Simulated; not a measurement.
# Pb2SO (model structure): convergence and level of theory in optics, part 2 of 2

How far do the settings move the optical read-outs of Pb2SO (model structure)? The structure is a model built here, which may or may not match a known phase. It was built so: 1 of the 2 S atoms of the cell replaced by O in the Cmcm structure of PbS.

DFT, PBE, plane-wave PAW, default files, scalar-relativistic, independent-particle optical response without local fields.

So far, electronic dielectric constant ε∞, mean over x, y and z (by symmetry where fewer were run): step 3 (spectrum) 14.8.

## 7. Sum at the mesh points, shifted, 8×8×8

How good is the plain sum over mesh points?

This step: DFT, PBE, plane-wave PAW, default files, scalar-relativistic, independent-particle optical response without local fields.

The input, input.yaml:

```yaml
crystal:
  lattice:
    - [2.0001379419, -5.8956615175, 0.0]
    - [2.0001379419, 5.8956615175, 0.0]
    - [0.0, 0.0, 4.0628773748]
  atoms:
    - { symbol: Pb, position: [0.1458687414, 0.8541312586, 0.25] }
    - { symbol: Pb, position: [0.8719513131, 0.1280486869, 0.75] }
    - { symbol: S, position: [0.6458543558, 0.3541456442, 0.75] }
    - { symbol: O, position: [0.3363255898, 0.6636744102, 0.25] }
kpoints:
  mp_grid: { grid: [6, 6, 6] }
scf:
  occupations: { method: fixed }
hamiltonian:
  xc: pbe
  pseudopotentials: { kind: paw }
output:
  optics:
    e_range: [0, 40]
    de: 0.05
    sigma: 0.15
    nscf_kmesh: { grid: [8, 8, 8], shift: [0.5, 0.5, 0.5] }
    kdotp_interpolation: "off"
    bands: auto
```

Started as:

```bash
$ dft run input.yaml --threads 2 --pin off --max-ram 5120MiB --backend cpu --events-out ev --progress --plain --runs-dir out
```

Numbers of over 12 decimals in the logs are rounded to 6 here.

The log of the run:

```text
[...]
Crystal: 4 atoms, lattice volume = 95.820 Å³
Basis set: ecut = 420 eV, 1877 PW (Γ)
Bands: 24, of which v1, the nominal top of the filled ones, is band 20 counted from 1 (19 counted from 0)
[...]
k-points: 52 of 216 (time reversal used)
[...]
SCF 1 converged in 10 iterations: F = -25282.252169 eV  dr2 = 8.02e-12
[...]
SCF converged after 10 iterations
Free energy (F): -25282.252169 eV
[...]
Fermi energy:    8.103533 eV
[...]
(head of the table of spectra)
# eps_inf(xx yy zz) = 15.866958 11.153994 18.088899
# eps_inf_bands = all
# eps_inf_summed_bands(xx yy zz) = 15.834755 11.122600 18.056781
# eps_inf_completed(xx yy zz) = 15.866958 11.153994 18.088899
# k_sum = mesh_points (output.optics.kdotp_interpolation: off)
# eps_inf_relative_error = 0.0267
# f_sum_n_eff(xx yy zz) = 40.788118 40.744161 40.814228 of n_electrons = 40.000000
# f_sum_n_eff_momentum_only(xx yy zz) = 26.032977 26.000685 26.026801
# n_bands = 94
# n_bands_set_by = photon_energy
# valid_up_to_ev = 40.920717
# evaluated_top_ev = 60.650000
# all_electron_strengths = true
# band_completion = completed
# lanczos_steps = 5
# wanted_up_to_ev = 31.305970
```

The job ended after 27 s (2 threads of AMD EPYC 9R45, shared host; peak memory 0.9 GiB; 52 s of CPU time).

Numbers from this step:

| Quantity | Value |
| --- | --- |
| electronic dielectric constant ε∞, mean over x, y and z (by symmetry where fewer were run) | 15.04 |
| centre of weight of the strongest loss peak in the window | 14.75 eV |
| least direct gap on the mesh | 0.9400 eV |
| bands summed | 94 |
| spectra valid up to | 40.92 eV |
| electrons in the f-sum | 40.79 |

The sum runs over mesh points 0.21 Å⁻¹ apart with no interpolation, so peaks are partly noise of the mesh and static values carry its error.

The runs together, line E ∥ x. Im ε, E ∥ x against photon energy; read off at these points:

```tsv
photon energy (eV)	base run	sum at the mesh points, shifted, 8×8×8
0.00	0	0
1.20	12.7	16.5
2.50	12.3	11.5
3.00	18.3	27.9
3.10	19.1	24.4
5.00	8.34	9.60
7.50	1.98	1.64
10.00	2.90	3.19
12.50	1.09	1.20
15.00	0.420	0.433
17.50	0.388	0.385
20.00	0.632	0.623
22.50	0.408	0.422
25.00	0.220	0.229
27.50	0.299	0.338
30.00	0.312	0.288
32.50	0.404	0.391
35.00	0.437	0.418
```

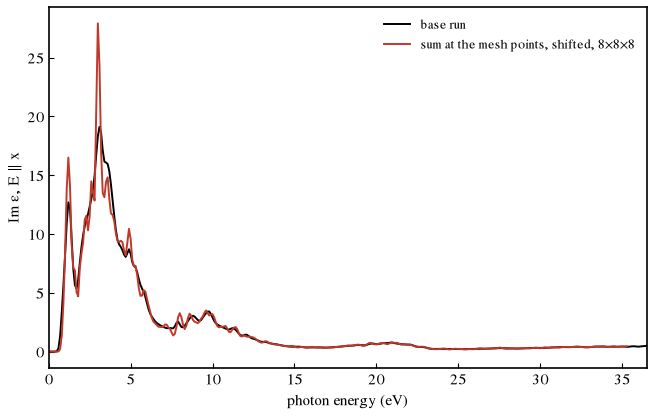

Im ε, E ∥ x, plotted against photon energy.

ε∞ goes from 14.8 to 15.0, the least direct gap goes from 0.831 to 0.940 eV and the centre of weight of the strongest loss peak hardly moves (14.76 to 14.75 eV), in 16 % of the base run's time.

## 8. The ladder

Times are for 2 threads of AMD EPYC 9R45, shared host. The runs compared:

```tsv
no.	run	electronic dielectric constant ε∞, mean over x, y and z (by symmetry where fewer were run)	least direct gap on the mesh (eV)	time	memory (GiB)
1	spectrum	14.76	0.8309	2.8 min	2.3
2	all-electron LAPW (k not converged)	14.52	0.7885	4.8 min	2.4
3	spin-orbit coupling	18.30	0.5080	9.6 min	3.5
4	functional r2SCAN	11.80	1.057	4.8 min	2.9
5	sum at the mesh points, shifted, 8×8×8 (k not converged)	15.04	0.9400	27 s	0.90
```

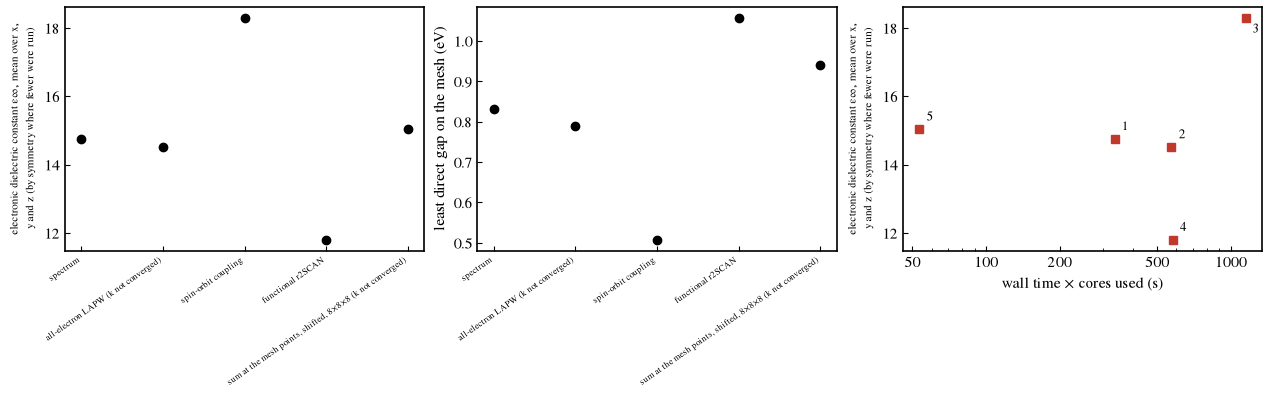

The series as plots; the last panel sets the first result against cost, with the runs numbered as in the table.

## 9. Results

| Property | Result |
| --- | --- |
| electronic dielectric constant ε∞, mean over x, y and z (by symmetry where fewer were run) (independent particles) | 14.8 |
| absorption onset, first axis (α over 10⁴ cm⁻¹, or the direct gap if that lies higher) | 0.831 eV |
| main peak of Im epsilon, first axis | 3.11 eV |
| centre of weight of the strongest loss peak in the window, first axis | 14.8 eV |
| photocurrent from vertical transitions in a film 500 nm thick on a perfect mirror (two passes), AM1.5G, no front reflection, all carriers collected | 52.7 mA/cm² |

**Reading.** ε∞ moves most in “spin-orbit coupling” (+24 %), “functional r2SCAN” (-20 %) and “sum at the mesh points, shifted, 8×8×8” (+2 %). Lines 0.15 eV wide carry a tail of absorption under the direct gap, past the threshold already at 0.69 eV. Across the runs of step 8 the electronic dielectric constant ε∞, mean over x, y and z (by symmetry where fewer were run) runs from 11.8 (functional r2SCAN) to 18.3 (spin-orbit coupling), while the wall time spans a factor of 22. Excitons and phonon-assisted transitions are missing, and so are local fields; PBE gaps are as a rule too small, which pulls the onset down and ε∞ up, while the missing spin-orbit coupling works the other way with such heavy atoms. In the base run ε includes the program's bounded estimate of what the bands above those summed add. Spin-orbit coupling is left out of the base run although heavy atoms are present. The cell grew by 12 % in the relaxation, which can come from the guessed start or, where layers or molecules are weakly bound, from the missing dispersion term; a larger cell lowers ε.

[Logs are printed without paths, hosts, clocks, repeated set-up lines and the standing remarks that a program may print on its own settings, such as how far it seeks lower states.]

[Hosts, paths, dates, database ids (printed as entryN), source tags and the programs' standing remarks are cut or masked in the printed files.]
